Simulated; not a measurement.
# EuO: spin-wave dispersion

EuO, cubic, space group Fm3̄m (No. 225), with a = 5.144 Å. Magnons computed with PBEsol with a Hubbard term (U − J = 6.0 eV on Eu, a chosen value on which the result depends), from exchange couplings between the atomic moments.

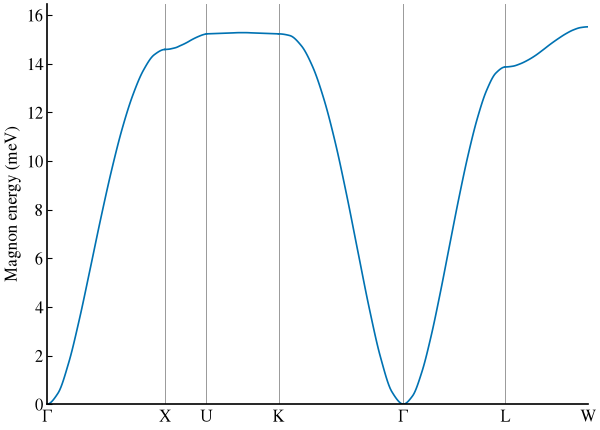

The order computed is ferromagnetic, with moments of 6.75 μB on Eu. It is the lowest of the few orders that were tried for this material, which needn't be the order found in nature. The one branch reaches up to 15.5 meV, at W. From Γ towards X the energy starts as the square of the wavevector, as it should in a ferromagnet. Spin–orbit coupling, which would open a small gap at Γ, is left out.

The run (SCF, exchange couplings and bands, from a saved state, PBEsol+U, spin-polarised, EuO, 2 atoms, k-mesh 10×10×10, cutoff 420 eV) took 23 s on 4 threads of Intel Xeon 6975P-C (Granite Rapids), shared host. The earlier runs whose files it reads are not counted.
